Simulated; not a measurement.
# Refractive index and extinction of SnSe₂

SnSe₂ (space group P3̄m1, No. 164), with a = 3.811 Å and c = 6.136 Å. The program computed the response with PBE, for independent particles, on a mesh of 6 × 6 × 2 k-points, with Gaussian lines of 0.25 eV full width. The curves follow from the dielectric function for the field across the optic axis.

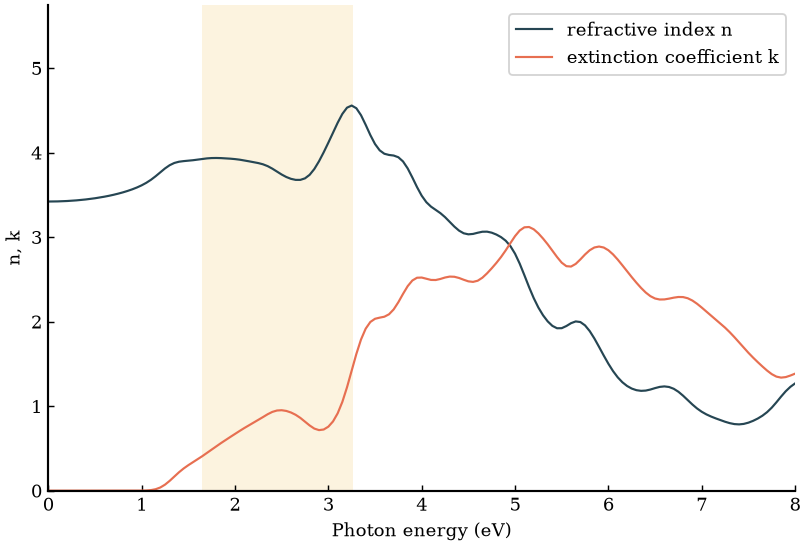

n is largest at 3.2 eV, with 4.56. k, which sets how fast the wave dies away, is largest at 5.2 eV (3.12). Visible light is shaded.

Small bumps, above all near the onset, can be left over from the k-mesh. The attraction between electron and hole is left out; it would move strength to lower energies. Local fields are left out too. The smallest gap of all, 0.81 eV on the mesh, is indirect; the weak absorption that sets in there needs phonons and is missing here. PBE as a rule gives too small gaps, so direct absorption probably starts at a higher energy in the real crystal. Spin–orbit coupling, sizeable for Sn, isn't included.

The run (SCF and optical response, PBE, SnSe2, 3 atoms, k-mesh 7×7×4, cutoff 420 eV, dense mesh 6×6×2) took 14 s on 4 threads of Arm Neoverse V2, shared host.
